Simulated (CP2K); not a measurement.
**wB97X/aug-cc-pVTZ run of AlCl (aluminium monochloride)**

What is the energy change on altering one bond length of AlCl (aluminium monochloride) at wB97X/aug-cc-pVTZ? 

Program for the calculation: CP2K 2026.2.

**Experimental background.**

For the free AlCl molecule, ultraviolet absorption in laser-ablated gas cooled by helium puts the A¹Π(v′=0) ← X¹Σ⁺(v=0) Q branch of Al³⁵Cl, a peak of overlapping lines, at 38237.4877 ± 0.0005 cm⁻¹ [1]. Laser-induced fluorescence in a cryogenic buffer-gas beam used the same Q transitions, at a nominal wavelength of 261.5 nm [2]. A Dunham fit to the absorption data, which cover only the 0–0 and 1–1 bands, gives a minimum-to-minimum energy Tₑ of 38253.22 ± 0.02 cm⁻¹ [1]. The Q-branch peak lies about 16 cm⁻¹ below this, chiefly because the zero-point energy is smaller in the A state.

For the A state, the fit gives harmonic frequencies ωₑ of 452.54 ± 0.05 cm⁻¹ (Al³⁵Cl) and 447.19 ± 0.05 cm⁻¹ (Al³⁷Cl) [1]; anharmonicity puts the fundamentals about 11 cm⁻¹ lower. The rotational constants Bₑ are 0.24535 ± 0.00002 and 0.23958 ± 0.00002 cm⁻¹, respectively [1]. The equilibrium bond length is reported as 2.1220 Å [1], but Bₑ implies a bond about 0.002 Å longer, so the third decimal is doubtful.

For the a³Π₁ state, two experimental Tₑ values quoted from earlier work are 24593.84 and 24855.46 cm⁻¹ [1]. Their difference is close to the zero-point energy of the triplet state, so the higher value may refer to its v=0 level, counted from the ground-state minimum, rather than to its own minimum. The same two experiments give a³Π₁–a³Π₀ splittings of 65.84 and 62.36 cm⁻¹, and a³Π₂–a³Π₁ splittings of 64.16 and 64.29 cm⁻¹ [1]; the spread is thus much larger for the lower interval.

Sources

[1] "Spectroscopy on the $A^1\Pi \leftarrow X^1\Sigma^+$ Transition of Buffer-Gas Cooled AlCl" (2021, arXiv:2105.01211)
[2] "Low Duty Cycle Pulsed UV Technique for Spectroscopy of Aluminum Monochloride" (2024, arXiv:2406.03483)

The runs below aren't set against these values.

## Step 1: The system as given

AlCl has 2 atoms, charge 0, and is taken as a singlet. As SMILES, `[Al][Cl]`. Geometry: the measured bond length.

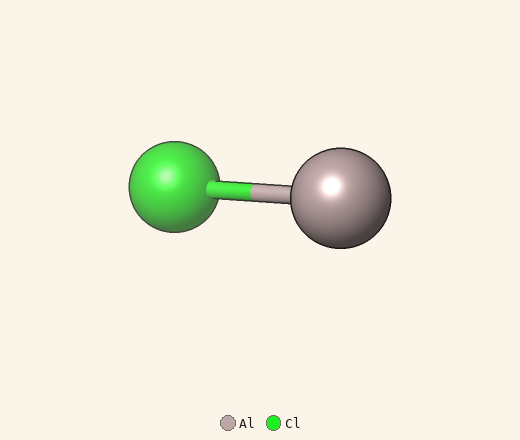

The structure, seen from a chosen angle (aluminium light grey, chlorine green).

## Step 2: A single-point energy at wB97X/aug-cc-pVTZ

The input, molecule.xyz:

```xyz
2

Al     0.000000     0.000000     0.000000
Cl     0.000000     0.000000     2.130113
```

The input, gas.inp:

```
&GLOBAL
  PROJECT_NAME gas
  RUN_TYPE ENERGY
  PRINT_LEVEL MEDIUM
&END GLOBAL

&FORCE_EVAL
  METHOD Quickstep
  &DFT
    BASIS_SET_FILE_NAME ./aug_cc_pvtz.basis
    POTENTIAL_FILE_NAME POTENTIAL
    CHARGE 0
    MULTIPLICITY 1
    &QS
      METHOD GAPW
      EPS_DEFAULT 1.0E-10
    &END QS
    &MGRID
      CUTOFF 280
      REL_CUTOFF 50
      NGRIDS 4
    &END MGRID
    &POISSON
      PERIODIC NONE
      POISSON_SOLVER MULTIPOLE
    &END POISSON
    &SCF
      SCF_GUESS ATOMIC
      EPS_SCF 1.0E-07
      MAX_SCF 100
      ADDED_MOS 3
      &DIAGONALIZATION
        ALGORITHM STANDARD
      &END DIAGONALIZATION
      &MIXING
        METHOD DIRECT_P_MIXING
        ALPHA 0.4
      &END MIXING
    &END SCF
    &XC
      &XC_FUNCTIONAL
        &HYB_GGA_XC_WB97X
        &END HYB_GGA_XC_WB97X
      &END XC_FUNCTIONAL
      &HF
        FRACTION 1.0
        &SCREENING
          EPS_SCHWARZ 1.0E-10
          SCREEN_ON_INITIAL_P F
        &END SCREENING
        &INTERACTION_POTENTIAL
          POTENTIAL_TYPE MIX_CL
          SCALE_COULOMB 0.157706
          SCALE_LONGRANGE 0.842294
          OMEGA 0.3
        &END INTERACTION_POTENTIAL
        &MEMORY
          MAX_MEMORY 1050
        &END MEMORY
      &END HF
    &END XC
    &PRINT
      &MOMENTS
        PERIODIC F
        REFERENCE COM
        MAX_MOMENT 1
      &END MOMENTS
      &MO ON
        ENERGIES T
        OCCUPATION_NUMBERS T
        NDIGITS 6
        &EACH
          QS_SCF 0
        &END EACH
        ADD_LAST NUMERIC
      &END MO
      &LOWDIN ON
      &END LOWDIN
      &HIRSHFELD OFF
      &END HIRSHFELD
    &END PRINT
  &END DFT
  &SUBSYS
    &CELL
      ABC [angstrom] 8.6 8.6 10.7
      PERIODIC NONE
    &END CELL
    &TOPOLOGY
      COORD_FILE_NAME molecule.xyz
      COORD_FILE_FORMAT XYZ
      &CENTER_COORDINATES
      &END CENTER_COORDINATES
    &END TOPOLOGY
    &KIND Al
      BASIS_SET aug-cc-pVTZ
      POTENTIAL ALL
      LEBEDEV_GRID 194
      RADIAL_GRID 100
    &END KIND
    &KIND Cl
      BASIS_SET aug-cc-pVTZ
      POTENTIAL ALL
      LEBEDEV_GRID 194
      RADIAL_GRID 100
    &END KIND
  &END SUBSYS
&END FORCE_EVAL
```

Command:

```bash
$ OMP_NUM_THREADS=1 cp2k.psmp -i gas.inp -o gas.out
```

What it wrote:

```text
CP2K| version string:                                       CP2K version 2026.2
[...]
 GLOBAL| Method name                                                        CP2K
[...]
 GLOBAL| Run type                                                         ENERGY
[...]
 DFT| Spin restricted Kohn-Sham (RKS) calculation                            RKS
 DFT| Multiplicity                                                             1
[...]
 DFT| Charge                                                                   0
[...]
 FUNCTIONAL| HYB_GGA_XC_WB97X:
[...]
 QS| Method:                                                                GAPW
[...]
 QS| Density cutoff [a.u.]:                                                140.0
[...]
 QS| Relative density cutoff [a.u.]:                                        25.0
[...]
                             - Atoms:                                          2
[...]
                             - Spherical basis functions:                    100
[...]
 Number of electrons:                                                         30
[...]
     1 P_Mix/Diag. 0.40E+00   33.1     0.68708396      -702.6542764600 -7.03E+02
[...]
    17 DIIS/Diag.  0.31E-07    1.1     0.00000007      -702.6997934754 -9.09E-13
  *** SCF run converged in    17 steps ***
[...]
  Overlap energy of the core charge distribution:               0.00000000207827
  Self energy of the core charge distribution:               -304.78469264067684
  Core Hamiltonian energy:                                   -398.63684201072442
  Hartree energy:                                              47.93840216987316
  Exchange-correlation energy:                                 -4.80962376338117
  Hartree-Fock Exchange energy:                               -11.23760792474364
[...]
                     Mulliken Population Analysis
 #  Atom  Element  Kind  Atomic population                           Net charge
       1     Al       1         12.764162                              0.235838
       2     Cl       2         17.235838                             -0.235838
 # Total charge                             30.000000                 -0.000000
[...]
  Dipole moment [Debye]
    X=  0.1659711E-08 Y=  0.1659720E-08 Z= -0.1519082E+01  Total=      1.5190822
 ENERGY| Total FORCE_EVAL ( QS ) energy [hartree]           -702.699793475405954
[...]
```

Run time: 52 s. Hardware: 1 thread of Arm Neoverse V1, shared host; peak memory 0.61 GiB.

## Step 3: The distorted shape, same level

The input, gas.inp:

```
&GLOBAL
   PROJECT gas
   RUN_TYPE ENERGY
   PRINT_LEVEL MEDIUM
&END GLOBAL

&FORCE_EVAL
   METHOD QUICKSTEP
   &DFT
      BASIS_SET_FILE_NAME ./aug_cc_pvtz.basis
      POTENTIAL_FILE_NAME POTENTIAL
      &QS
         METHOD GAPW
         EPS_DEFAULT 1.0E-10
      &END QS
      &MGRID
         CUTOFF 280
         REL_CUTOFF 50
         NGRIDS 4
      &END MGRID
      &POISSON
         PERIODIC NONE
         POISSON_SOLVER MULTIPOLE
      &END POISSON
      &SCF
         SCF_GUESS ATOMIC
         EPS_SCF 1.0E-07
         MAX_SCF 150
         ADDED_MOS 3
         &DIAGONALIZATION
            ALGORITHM STANDARD
         &END DIAGONALIZATION
         &MIXING
            METHOD DIRECT_P_MIXING
            ALPHA 0.4
         &END MIXING
      &END SCF
      ! functional
      &XC
         &XC_FUNCTIONAL
            &HYB_GGA_XC_WB97X
            &END HYB_GGA_XC_WB97X
         &END XC_FUNCTIONAL
         ! exact exchange
         &HF
            FRACTION 1.0
            &SCREENING
               EPS_SCHWARZ 1.0E-10
            &END SCREENING
            &INTERACTION_POTENTIAL
               POTENTIAL_TYPE MIX_CL
               SCALE_COULOMB 0.157706
               SCALE_LONGRANGE 0.842294
               OMEGA 0.3
            &END INTERACTION_POTENTIAL
            &MEMORY
               MAX_MEMORY 1050
            &END MEMORY
         &END HF
      &END XC
      &PRINT
         &MOMENTS
            PERIODIC F
            REFERENCE COM
            MAX_MOMENT 1
         &END MOMENTS
         &MO ON
            ENERGIES T
            OCCUPATION_NUMBERS T
            NDIGITS 6
            &EACH
               QS_SCF 0
            &END EACH
            ADD_LAST NUMERIC
         &END MO
         &LOWDIN ON
         &END LOWDIN
         &HIRSHFELD OFF
         &END HIRSHFELD
      &END PRINT
   &END DFT
   &SUBSYS
      ! vacuum box
      &CELL
         ABC 8.6 8.6 11.8
         PERIODIC NONE
      &END CELL
      &COORD
         Al     0.000000     0.000000    -1.065087
         Cl     0.000000     0.000000     2.130113
      &END COORD
      &TOPOLOGY
         &CENTER_COORDINATES
         &END CENTER_COORDINATES
      &END TOPOLOGY
      &KIND Al
         BASIS_SET aug-cc-pVTZ
         POTENTIAL ALL
         LEBEDEV_GRID 194
         RADIAL_GRID 100
      &END KIND
      &KIND Cl
         BASIS_SET aug-cc-pVTZ
         POTENTIAL ALL
         LEBEDEV_GRID 194
         RADIAL_GRID 100
      &END KIND
   &END SUBSYS
&END FORCE_EVAL
```

Command:

```bash
$ OMP_NUM_THREADS=1 cp2k.psmp -i gas.inp > gas.out 2>&1
```

What it wrote:

```text
CP2K| version string:                                       CP2K version 2026.2
[...]
 GLOBAL| Method name                                                        CP2K
[...]
 GLOBAL| Run type                                                         ENERGY
[...]
 DFT| Spin restricted Kohn-Sham (RKS) calculation                            RKS
 DFT| Multiplicity                                                             1
[...]
 DFT| Charge                                                                   0
[...]
 FUNCTIONAL| HYB_GGA_XC_WB97X:
[...]
 QS| Method:                                                                GAPW
[...]
 QS| Density cutoff [a.u.]:                                                140.0
[...]
 QS| Relative density cutoff [a.u.]:                                        25.0
[...]
                             - Atoms:                                          2
[...]
                             - Spherical basis functions:                    100
[...]
 Number of electrons:                                                         30
[...]
     1 P_Mix/Diag. 0.40E+00   30.9     0.34915742      -702.3305857257 -7.02E+02
[...]
    18 DIIS/Diag.  0.46E-07    1.2     0.00000004      -702.6245576647 -1.71E-12
  *** SCF run converged in    18 steps ***
[...]
  Overlap energy of the core charge distribution:               0.00000000000000
  Self energy of the core charge distribution:               -304.78469264067684
  Core Hamiltonian energy:                                   -398.83076998871934
  Hartree energy:                                              48.17231462870678
  Exchange-correlation energy:                                 -4.75271024457183
  Hartree-Fock Exchange energy:                               -11.21006187050669
[...]
                     Mulliken Population Analysis
 #  Atom  Element  Kind  Atomic population                           Net charge
       1     Al       1         12.312476                              0.687524
       2     Cl       2         17.687524                             -0.687524
 # Total charge                             30.000000                 -0.000000
[...]
  Dipole moment [Debye]
    X=  0.1760761E-08 Y=  0.1760753E-08 Z= -0.9324867E+01  Total=      9.3248665
 ENERGY| Total FORCE_EVAL ( QS ) energy [hartree]           -702.624557664719305
[...]
```

It took 52 s on 1 thread of Arm Neoverse V1, shared host; peak memory 0.66 GiB.

## Step 4: What came out

Level: wB97X/aug-cc-pVTZ.

```
                                                           quantity          value
                                          first shape: total energy  -702.69979 Eh
                                         first shape: dipole moment         1.52 D
                                           first shape: HOMO energy       -9.05 eV
                                           first shape: LUMO energy        0.19 eV
                                         first shape: HOMO–LUMO gap        9.24 eV
                                      distorted shape: total energy  -702.62456 Eh
                                     distorted shape: dipole moment         9.32 D
                                       distorted shape: HOMO energy       -8.86 eV
                                       distorted shape: LUMO energy       -1.25 eV
                                     distorted shape: HOMO–LUMO gap        7.61 eV
energy change with the Al1–Cl2 bond stretched from 2.130 to 3.195 Å       2.047 eV
```

In words: With the Al1–Cl2 bond stretched from 2.130 to 3.195 Å the energy rises by 2.05 eV (198 kJ/mol). The first shape isn't relaxed at this level, so the change isn't measured from a minimum.
